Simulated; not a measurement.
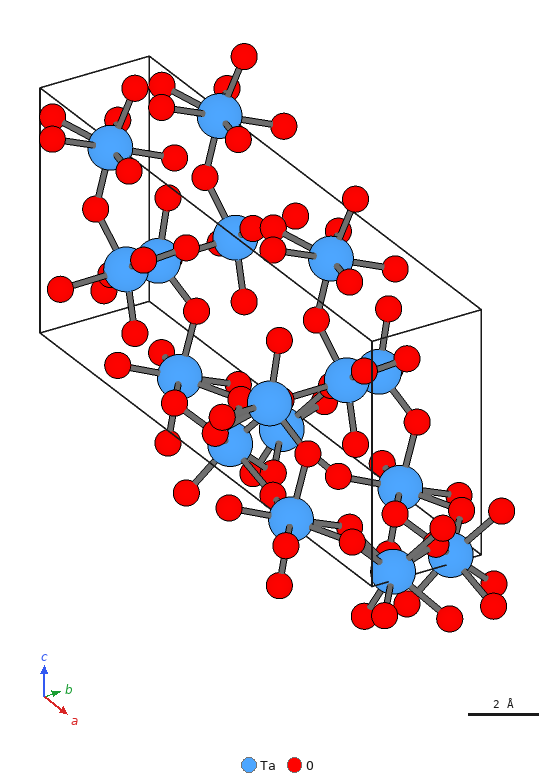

Figure 1. The input geometry (ball-and-stick view of the cell 2 times as large as that of the calculation, set on its symmetry axes, seen slightly off an axis; bonded neighbours outside the cell are drawn too). An atom can appear more than once, as a periodic image.

# Ta₂O₅: geometry relaxation (part 1 of 2)

The run: geometry relaxation of Ta₂O₅ (21 atoms in the cell). Method and program: DFT PBEsol, scalar-relativistic, plane waves, PAW, no spin polarisation.

The structure derives from a Materials Project entry. It belongs to a series of runs on one base structure; here: the database's cell, atoms relaxed.

What the program printed
```
Warning: output.stress: scf.convergence.dr2_threshold = 1e-7 eV (the SCF's general default) is looser than the 2.1e-9 eV advised for a printed stress (1e-10 eV for each atom of the cell: 21). What an SCF threshold leaves in a stress goes as its square root, and in the free energy as the threshold itself, and one threshold admits the most on a small cell: of the crystals measured, under no hybrid functional and no lock of the moments, on runs that ended without the residual-converged pass, on stresses that held no estimate of that error, the worst erred by over 100 MPa in a component at 1e-7 eV an atom and by under 5 at 1e-10. Every solve of this run answers to scf.convergence.dr2_threshold, and the tensor of one is reported: a single SCF on the reported geometry and on this run's grids (its basis.xc_grid and basis.ecutrho_ratio typed), with scf.convergence.dr2_threshold at 2.1e-9 eV or tighter, prints it and tightens no other solve. Else set scf.convergence.dr2_threshold to 2.1e-9 eV or tighter. The threshold is an SCF's pass mark: one that does not reach it within its budget of iterations ends unconverged, or closes short of it on a stop that the run arms, and scf.convergence.dr2_threshold's page says what that costs each kind of run
Engine: dft, x86_64-unknown-linux-gnu
Pseudopotentials: kind: paw
Pseudopotential: Ta, paw, valence charge 13, recommended cutoff 420 eV (normal), Ta.paw
Pseudopotential: O, paw, valence charge 6, recommended cutoff 420 eV (normal), O.paw
Functional definition: PBEsol
  exchange = pbesol_x
  correlation = pbesol_c
Crystal: 21 atoms, lattice volume = 269.411 Å³
Basis set: ecut = 420 eV, 5267 PW (Γ), exchange–correlation on 100×100×96 points (8 copies of the dense FFT grid, shifted against one another)
Bands: 105, of which v1, the nominal top of the filled ones, is band 84 counted from 1 (83 counted from 0)
Symmetry: 2 space group operations
Space group: Cm (ITA 8), of the structure as read, at distance tolerance 6.5e-5 Å
k-points: 24 of 64 (time reversal used)
Non-local potential: Ta, projectors of the file, l = 0: 3, l = 1: 2, l = 2: 2, l = 3: 1
Non-local potential: O, projectors of the file, l = 0: 2, l = 1: 2, l = 2: 1
PAW form: soft (Blöchl's): semilocal exchange-correlation on the pseudo side does not see the compensation charge
PAW frozen core: Ta, regenerated for the run's functional, and the local potential with it (the file was generated under x = pbe(κ = 0.804, μ = 0.2195149727645171), c = pbe(β = 0.06672455060314922))
PAW frozen core: O, regenerated for the run's functional, and the local potential with it (the file was generated under x = pbe(κ = 0.804, μ = 0.2195149727645171), c = pbe(β = 0.06672455060314922))
PAW one-centre angular grid: Ta, 590 points (default); XC on 64 Gauss nodes
PAW one-centre angular grid: O, 110 points (default); XC on 64 Gauss nodes
Initial density: superposition of atomic densities (neutral atoms: chi_scale 0, normalization atom), corrected by the library's trained network
Initial wavefunctions: pseudopotential atomic-orbital guess
Functional: x = pbesol(κ = 0.804, μ = 0.12345679012345678), c = pbesol(β = 0.046)
SCF iter   1: F=—  HF=-67273.284235 eV  |F-HF|=—  |Δ(HF+E_count)|=         —  Δρ=1.96e-2  dr2=9.58e-1  ethr=1.77e-3  ⟨swp⟩=7.0  Hψ=9594  notcnv=0  defer=177
preconditioner: auto → Resta (q_TF=auto, 2.522 Å⁻¹)  ε∞=5.8  [insulator: Δε(μ)=2.913 eV  Ē_g=11.350 eV  σ=0.020 eV  W_gap=1.00  n_scr=64 (ndim 8)  ℏωp=24.8 eV  f_vac=0.148  D(μ)=0.00/eV (n_scr^D=0)  ε∞_Penn≈5.8]
SCF iter   2: F=—  HF=-67273.091575 eV  |F-HF|=—  |Δ(HF+E_count)|=   1.93e-1  Δρ=6.03e-3  dr2=6.60e-2  ethr=5.70e-4  ⟨swp⟩=2.0  Hψ=4190  notcnv=0  defer=363
SCF iter   3: F=—  HF=-67273.079114 eV  |F-HF|=—  |Δ(HF+E_count)|=   1.25e-2  Δρ=1.93e-3  dr2=8.13e-3  ethr=3.93e-5  ⟨swp⟩=2.0  Hψ=3535  notcnv=0  defer=363
SCF iter   4: F=—  HF=-67273.079325 eV  |F-HF|=—  |Δ(HF+E_count)|=   2.11e-4  Δρ=9.30e-4  dr2=2.07e-3  ethr=4.84e-6  ⟨swp⟩=2.0  Hψ=3457  notcnv=0  defer=363
SCF iter   5: F=—  HF=-67273.078733 eV  |F-HF|=—  |Δ(HF+E_count)|=   5.92e-4  Δρ=2.32e-4  dr2=2.15e-4  ethr=1.23e-6  ⟨swp⟩=2.0  Hψ=3770  notcnv=0  defer=363
SCF iter   6: F=—  HF=-67273.078782 eV  |F-HF|=—  |Δ(HF+E_count)|=   4.97e-5  Δρ=1.14e-4  dr2=4.29e-5  ethr=1.28e-7  ⟨swp⟩=2.0  Hψ=3419  notcnv=0  defer=363
SCF iter   7: F=—  HF=-67273.078800 eV  |F-HF|=—  |Δ(HF+E_count)|=   1.75e-5  Δρ=6.80e-5  dr2=1.46e-5  ethr=2.56e-8  ⟨swp⟩=2.0  Hψ=3632  notcnv=0  defer=363
SCF iter   8: F=-67273.078806 eV  HF=-67273.078803 eV  |F-HF|=2.58e-6  |Δ(HF+E_count)|=   3.17e-6  Δρ=2.29e-5  dr2=2.40e-6  ethr=1.49e-9  ⟨swp⟩=11.4  Hψ=12938  notcnv=0
SCF 1 converged in 8 iterations: F = -67273.078806 eV  dr2 = 2.40e-6
  greatest PAW one-centre occupation: 1.000 electrons in one spin orbital (limit 2), on the Ta atom at site 4 (counted from 0), in its partial waves of l = 0
relax step   1: F+E_penalty+E_count = -67273.07880566 eV  Δ(F+E_penalty+E_count) = +0.000e0 eV  max|allowed force component| = 1.618e-1 eV/Å  Δτ_max = 0.0000 Å  (8 SCF iters, dr2 threshold 2.50e-6 eV, accepted)
Initial density: handed on by an earlier stage of this run
Initial wavefunctions: those handed on with the density
iter 1 solved again at ethr=1.20e-6 eV; its pass at ethr=3.10e-3 eV (dr2=2.02e-3 eV) is discarded
SCF iter   1: F=—  HF=-67273.083227 eV  |F-HF|=—  |Δ(HF+E_count)|=         —  Δρ=1.39e-3  dr2=2.12e-3  ethr=1.20e-6  ⟨swp⟩=2.0  Hψ=7447  notcnv=0  defer=364
preconditioner: auto → Resta (q_TF=auto, 2.522 Å⁻¹)  ε∞=5.6  [insulator: Δε(μ)=3.162 eV  Ē_g=11.524 eV  σ=0.020 eV  W_gap=1.00  n_scr=64 (ndim 8)  ℏωp=24.8 eV  f_vac=0.148  D(μ)=0.00/eV (n_scr^D=0)  ε∞_Penn≈5.6]
SCF iter   2: F=—  HF=-67273.082909 eV  |F-HF|=—  |Δ(HF+E_count)|=   3.18e-4  Δρ=7.16e-4  dr2=5.84e-4  ethr=1.20e-6  ⟨swp⟩=2.2  Hψ=3244  notcnv=0  defer=364
SCF iter   3: F=—  HF=-67273.082550 eV  |F-HF|=—  |Δ(HF+E_count)|=   3.58e-4  Δρ=3.05e-4  dr2=2.15e-4  ethr=3.48e-7  ⟨swp⟩=2.0  Hψ=3964  notcnv=0  defer=364
SCF iter   4: F=—  HF=-67273.082513 eV  |F-HF|=—  |Δ(HF+E_count)|=   3.75e-5  Δρ=5.48e-5  dr2=9.79e-6  ethr=1.28e-7  ⟨swp⟩=2.0  Hψ=3468  notcnv=0  defer=364
SCF iter   5: F=—  HF=-67273.082513 eV  |F-HF|=—  |Δ(HF+E_count)|=   3.63e-7  Δρ=3.09e-5  dr2=2.32e-6  ethr=9.74e-10  ⟨swp⟩=12.0  Hψ=13368  notcnv=0
SCF iter   6: F=-67273.082513 eV  HF=-67273.082513 eV  |F-HF|=9.19e-8  |Δ(HF+E_count)|=   2.26e-7  Δρ=9.50e-6  dr2=2.53e-7  ethr=9.74e-10  ⟨swp⟩=4.8  Hψ=8194  notcnv=0
SCF 2 converged in 6 iterations: F = -67273.082513 eV  dr2 = 2.53e-7
relax step   2: F+E_penalty+E_count = -67273.08251306 eV  Δ(F+E_penalty+E_count) = -3.707e-3 eV  max|allowed force component| = 9.404e-2 eV/Å  Δτ_max = 0.0148 Å  (6 SCF iters, dr2 threshold 1.64e-6 eV, accepted)
SCF iter   1: F=—  HF=-67273.083577 eV  |F-HF|=—  |Δ(HF+E_count)|=         —  Δρ=2.95e-4  dr2=1.59e-4  ethr=6.50e-7  ⟨swp⟩=2.0  Hψ=4665  notcnv=0  defer=360
preconditioner: auto → Resta (q_TF=auto, 2.522 Å⁻¹)  ε∞=5.6  [insulator: Δε(μ)=3.163 eV  Ē_g=11.525 eV  σ=0.020 eV  W_gap=1.00  n_scr=64 (ndim 8)  ℏωp=24.8 eV  f_vac=0.148  D(μ)=0.00/eV (n_scr^D=0)  ε∞_Penn≈5.6]
SCF iter   2: F=—  HF=-67273.083236 eV  |F-HF|=—  |Δ(HF+E_count)|=   3.41e-4  Δρ=1.57e-4  dr2=4.46e-5  ethr=9.47e-8  ⟨swp⟩=1.3  Hψ=2949  notcnv=0  defer=360
SCF iter   3: F=—  HF=-67273.083229 eV  |F-HF|=—  |Δ(HF+E_count)|=   7.11e-6  Δρ=8.94e-5  dr2=1.86e-5  ethr=2.65e-8  ⟨swp⟩=2.0  Hψ=3474  notcnv=0  defer=360
SCF iter   4: F=—  HF=-67273.083226 eV  |F-HF|=—  |Δ(HF+E_count)|=   3.50e-6  Δρ=1.40e-5  dr2=5.56e-7  ethr=1.10e-8  ⟨swp⟩=2.0  Hψ=3470  notcnv=0  defer=360
SCF iter   5: F=-67273.083226 eV  HF=-67273.083226 eV  |F-HF|=2.44e-8  |Δ(HF+E_count)|=   8.29e-8  Δρ=6.15e-6  dr2=1.31e-7  ethr=3.29e-10  ⟨swp⟩=9.5  Hψ=10374  notcnv=0
SCF 3 converged in 5 iterations: F = -67273.083226 eV  dr2 = 1.31e-7
relax step   3: F+E_penalty+E_count = -67273.08322576 eV  Δ(F+E_penalty+E_count) = -7.127e-4 eV  max|allowed force component| = 6.458e-2 eV/Å  Δτ_max = 0.0032 Å  (5 SCF iters, dr2 threshold 5.53e-7 eV, accepted)
SCF iter   1: F=—  HF=-67273.084310 eV  |F-HF|=—  |Δ(HF+E_count)|=         —  Δρ=8.78e-4  dr2=1.34e-3  ethr=4.93e-6  ⟨swp⟩=2.0  Hψ=4783  notcnv=0  defer=364
preconditioner: auto → Resta (q_TF=auto, 2.522 Å⁻¹)  ε∞=5.6  [insulator: Δε(μ)=3.163 eV  Ē_g=11.526 eV  σ=0.020 eV  W_gap=1.00  n_scr=64 (ndim 8)  ℏωp=24.8 eV  f_vac=0.148  D(μ)=0.00/eV (n_scr^D=0)  ε∞_Penn≈5.6]
SCF iter   2: F=—  HF=-67273.083670 eV  |F-HF|=—  |Δ(HF+E_count)|=   6.40e-4  Δρ=4.39e-4  dr2=3.29e-4  ethr=7.99e-7  ⟨swp⟩=2.2  Hψ=4454  notcnv=0  defer=360
SCF iter   3: F=—  HF=-67273.083590 eV  |F-HF|=—  |Δ(HF+E_count)|=   8.05e-5  Δρ=2.01e-4  dr2=8.88e-5  ethr=1.96e-7  ⟨swp⟩=2.0  Hψ=3733  notcnv=0  defer=360
SCF iter   4: F=—  HF=-67273.083573 eV  |F-HF|=—  |Δ(HF+E_count)|=   1.68e-5  Δρ=4.00e-5  dr2=4.49e-6  ethr=5.29e-8  ⟨swp⟩=2.0  Hψ=3471  notcnv=0  defer=360
SCF iter   5: F=-67273.083573 eV  HF=-67273.083573 eV  |F-HF|=2.06e-7  |Δ(HF+E_count)|=   1.07e-7  Δρ=1.67e-5  dr2=8.12e-7  ethr=8.39e-10  ⟨swp⟩=11.0  Hψ=11664  notcnv=0
SCF 4 converged in 5 iterations: F = -67273.083573 eV  dr2 = 8.12e-7
relax step   4: F+E_penalty+E_count = -67273.08357259 eV  Δ(F+E_penalty+E_count) = -3.468e-4 eV  max|allowed force component| = 4.874e-2 eV/Å  Δτ_max = 0.0085 Å  (5 SCF iters, dr2 threshold 1.41e-6 eV, accepted)
SCF iter   1: F=—  HF=-67273.084202 eV  |F-HF|=—  |Δ(HF+E_count)|=         —  Δρ=4.12e-4  dr2=2.87e-4  ethr=1.94e-6  ⟨swp⟩=2.0  Hψ=4655  notcnv=0  defer=360
preconditioner: auto → Resta (q_TF=auto, 2.522 Å⁻¹)  ε∞=5.6  [insulator: Δε(μ)=3.164 eV  Ē_g=11.525 eV  σ=0.020 eV  W_gap=1.00  n_scr=64 (ndim 8)  ℏωp=24.8 eV  f_vac=0.148  D(μ)=0.00/eV (n_scr^D=0)  ε∞_Penn≈5.6]
SCF iter   2: F=—  HF=-67273.083824 eV  |F-HF|=—  |Δ(HF+E_count)|=   3.78e-4  Δρ=2.04e-4  dr2=6.81e-5  ethr=1.71e-7  ⟨swp⟩=2.0  Hψ=4449  notcnv=0  defer=360
SCF iter   3: F=—  HF=-67273.083808 eV  |F-HF|=—  |Δ(HF+E_count)|=   1.59e-5  Δρ=8.66e-5  dr2=1.59e-5  ethr=4.06e-8  ⟨swp⟩=2.0  Hψ=3734  notcnv=0  defer=360
SCF iter   4: F=—  HF=-67273.083805 eV  |F-HF|=—  |Δ(HF+E_count)|=   2.86e-6  Δρ=1.88e-5  dr2=1.20e-6  ethr=9.48e-9  ⟨swp⟩=2.0  Hψ=3471  notcnv=0  defer=360
SCF iter   5: F=-67273.083805 eV  HF=-67273.083805 eV  |F-HF|=2.22e-8  |Δ(HF+E_count)|=   3.29e-8  Δρ=7.37e-6  dr2=1.75e-7  ethr=6.67e-10  ⟨swp⟩=9.0  Hψ=10442  notcnv=0
SCF 5 converged in 5 iterations: F = -67273.083805 eV  dr2 = 1.75e-7
relax step   5: F+E_penalty+E_count = -67273.08380539 eV  Δ(F+E_penalty+E_count) = -2.328e-4 eV  max|allowed force component| = 9.988e-3 eV/Å  Δτ_max = 0.0041 Å  (5 SCF iters, dr2 threshold 1.12e-6 eV, accepted)
iter 1 solved again at ethr=1.04e-10 eV; its pass at ethr=3.10e-3 eV (dr2=1.74e-7 eV) is discarded
SCF iter   1: F=—  HF=-67273.083828 eV  |F-HF|=—  |Δ(HF+E_count)|=         —  Δρ=7.38e-6  dr2=1.74e-7  ethr=1.04e-10  ⟨swp⟩=1.0  Hψ=6000  notcnv=0
SCF iter   2: F=-67273.083805 eV  HF=-67273.083805 eV  |F-HF|=1.23e-8  |Δ(HF+E_count)|=   2.25e-5  Δρ=3.59e-6  dr2=6.82e-8  ethr=5.95e-11  ⟨swp⟩=3.0  Hψ=9080  notcnv=0
SCF 6 converged in 2 iterations: F = -67273.083805 eV  dr2 = 6.82e-8
relax step   6: F+E_penalty+E_count = -67273.08380543 eV  Δ(F+E_penalty+E_count) = -3.866e-8 eV  max|allowed force component| = 9.928e-3 eV/Å  Δτ_max = 0.0000 Å  (2 SCF iters, accepted)
```

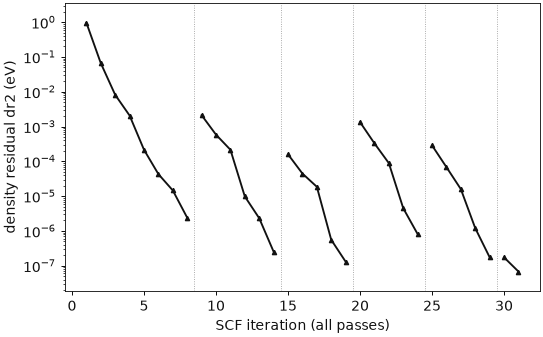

Figure 2. Convergence of the self-consistent field: density residual dr2 against the SCF iteration. The dotted lines part the SCF passes of the relaxation: geometry steps, rejected trials and re-solves on a re-selected basis. The 6 passes take 2 to 8 iterations each, 31 in all.

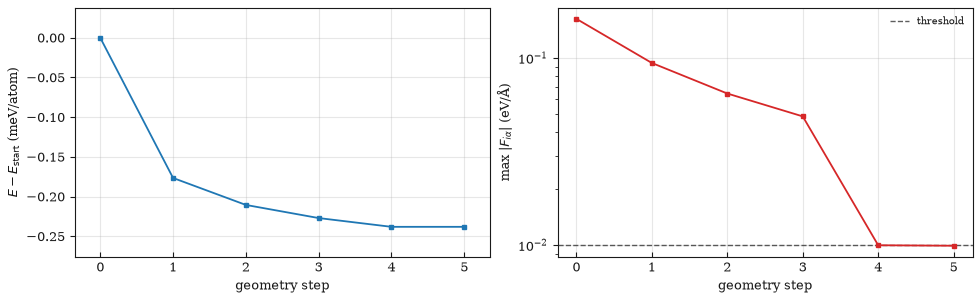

Figure 3. Progress of the relaxation, step by step (the first geometry is step 0 here and step 1 in the log). The largest moves, 0.014 Å, are those of Ta5 and O8. By element the largest moves are Ta 0.014 Å, O 0.014 Å. The lattice vectors keep their values. Among the contacts that change: Ta2–O12 1.958 → 1.949 Å, Ta1–O9 2.139 → 2.131 Å, Ta6–O10 2.261 → 2.254 Å, Ta2–O11 2.298 → 2.291 Å. The space group stays Cm (No. 8). After 5 geometry steps the energy has fallen by 0.2 meV per atom. Largest force component: 0.16 eV/Å at the start, 0.0099 eV/Å at the end. (Atoms are counted from 1 in the order of the input.)

```
SCF converged after 2 iterations
Free energy (F): -67273.083805 eV
Harris-Foulkes:  -67273.083805 eV  (|F-HF|=1.23e-8)
Internal energy: -67273.083805 eV  (E = F + TS)
E sigma→0 (E₀):  -67273.083805 eV
Fermi energy:    9.236951 eV
--- Per-component energies (eV) ---
  E_band       = -1491.961442
  E_kinetic    = 4798.722779
  E_local      = -13347.962781  (includes V_loc(G=0)·N_el)
  E_nonlocal   = 826.188652
  E_hartree    = 5036.394879
  E_xc         = -2385.785724
  E_vxc        = -2613.229435  (∫ρ·V_xc dr)
  E_paw        = -51922.094756  (= ΣΔE_a)
  E_vpaw       = -1228.505141  (= ΣTr[D̂ρ^β])
  E_aug_tail   = 0.037713  (compensation charges beyond the density's cutoff)
  E_ewald      = -10280.395766
  E_core_change = 1.811197  (= ΣΔE_core)
  E_smearing   = -0.000000  (= −TS)
  E_closure    = -0.000000  (closes the sum)
  Σ components = -67273.083805   (vs F -67273.083805, Δ=0.00e0)
--- Forces (eV/Å), atoms counted from 1 ---
  atom   1  Ta     0.00034351     0.00014924     0.00202749
  atom   2  Ta     0.00387413    -0.00000000    -0.00010714
  atom   3  Ta     0.00034351    -0.00014924     0.00202749
  atom   4  Ta    -0.00247381     0.00000000    -0.00024375
  atom   5  Ta     0.00259605    -0.00000000    -0.00291143
  atom   6  Ta    -0.00114937     0.00000000     0.00324255
  atom   7  O     -0.00381597    -0.00000000     0.00061825
  atom   8  O     -0.00396769    -0.00000000     0.00828917
  atom   9  O      0.00131549     0.00547308    -0.00311925
  atom  10  O      0.00018184     0.00129791    -0.00006389
  atom  11  O     -0.00288931     0.00217055    -0.00001266
  atom  12  O      0.00096367    -0.00000000    -0.00992261
  atom  13  O      0.00036238     0.00158079     0.00128911
  atom  14  O      0.00264249     0.00000000    -0.00101589
  atom  15  O      0.00237044    -0.00000000     0.00492098
  atom  16  O      0.00018184    -0.00129791    -0.00006389
  atom  17  O     -0.00288931    -0.00217055    -0.00001266
  atom  18  O      0.00036238    -0.00158079     0.00128911
  atom  19  O      0.00131549    -0.00547308    -0.00311925
  atom  20  O     -0.00070997    -0.00000000    -0.00140253
  atom  21  O      0.00095677     0.00000000    -0.00159712
  max |Σ_I F_I| component: 1.12e-4 eV/Å
--- Stress (GPa, compression-positive) ---
       -1.442247      -0.000000       0.255557
       -0.000000      -1.637428       0.000000
        0.255557       0.000000      -0.982876
  P = ⅓ Tr σ = -1.3542 GPa (-13.542 kbar)
--- Band table (eV; the first three rows and the last of 24) ---
  k-point 0: bands = ["-59.8448", "-59.8314", "-59.8257", "-59.7508", "-59.5623", "-59.4596", "-26.7150", "-26.5302", "-26.5171", "-26.5143", "-26.4597", "-26.4106", "-26.3842", "-26.3630", "-26.3134", "-26.3130", "-26.2730", "-26.2511", "-26.2203", "-26.1014", "-26.0965", "-26.0819", "-26.0413", "-25.9952", "-10.9634", "-9.8103", "-9.6291", "-9.4265", "-9.3248", "-9.2406", "-9.0601", "-8.8553", "-8.8074", "-8.5636", "-8.4605", "-8.3379", "-8.2034", "-8.0561", "-7.5710", "1.7126", "1.7236", "2.0861", "2.2116", "2.3147", "2.5297", "2.5432", "2.7208", "2.8016", "3.0428", "3.0892", "3.2615", "3.4149", "3.7350", "3.8416", "4.3854", "4.4748", "4.6229", "4.6351", "4.8534", "5.0587", "5.0600", "5.1509", "5.3040", "5.4123", "5.5066", "5.6325", "5.7983", "5.8781", "6.0036", "6.1106", "6.1757", "6.2872", "6.3309", "6.3814", "6.5344", "6.6869", "6.8550", "6.8628", "6.9404", "7.0099", "7.1619", "7.2457", "7.4110", "7.5978", "10.9744", "11.1570", "11.5248", "11.6184", "11.8520", "11.8919", "12.1156", "12.1627", "12.4444", "12.4512", "12.8791", "12.9749", "13.4269", "13.7129", "13.8408", "13.8623", "14.0799", "14.1059", "14.3203", "14.5042", "14.8318"]
  k-point 1: bands = ["-59.8448", "-59.8314", "-59.8257", "-59.7508", "-59.5623", "-59.4596", "-26.7118", "-26.5244", "-26.5059", "-26.5041", "-26.4550", "-26.4106", "-26.3852", "-26.3638", "-26.3335", "-26.3211", "-26.2720", "-26.2510", "-26.1997", "-26.1088", "-26.0971", "-26.0821", "-26.0414", "-26.0179", "-10.9213", "-9.8150", "-9.5576", "-9.3923", "-9.2250", "-9.1162", "-8.9397", "-8.8262", "-8.8095", "-8.6845", "-8.5439", "-8.3689", "-8.3530", "-8.0654", "-7.8319", "1.7874", "1.8010", "2.2290", "2.2376", "2.3224", "2.5029", "2.8831", "2.9241", "3.0051", "3.0369", "3.2897", "3.2942", "3.4800", "3.7496", "3.8783", "4.1761", "4.3094", "4.4265", "4.4863", "4.6540", "4.7443", "5.0818", "5.1603", "5.3351", "5.4253", "5.4284", "5.5292", "5.7229", "5.8470", "5.8706", "5.9731", "6.0840", "6.1510", "6.2642", "6.3700", "6.5423", "6.5953", "6.8064", "6.9058", "7.0545", "7.0912", "7.3419", "7.3741", "7.4695", "7.6100", "10.9613", "11.1836", "11.5348", "11.6580", "11.8442", "11.9831", "12.3065", "12.3902", "12.4944", "12.6192", "12.8055", "12.9834", "13.2285", "13.6701", "13.7219", "13.9076", "14.0004", "14.2320", "14.4347", "14.7620", "14.7642"]
```

Timing: the PBEsol relaxation behind this (21 atoms in its input) took 2.7 min of wall time on 4 threads of Intel Xeon at 2.5 GHz (Skylake/Cascade Lake), with a peak memory of 1.2 GiB. Command: `dft run input.yaml --threads 4 --pin off --max-ram 10240MiB --backend cpu --events-out ev --progress --plain --runs-dir out`. The host was shared with other jobs. The program was a development build.
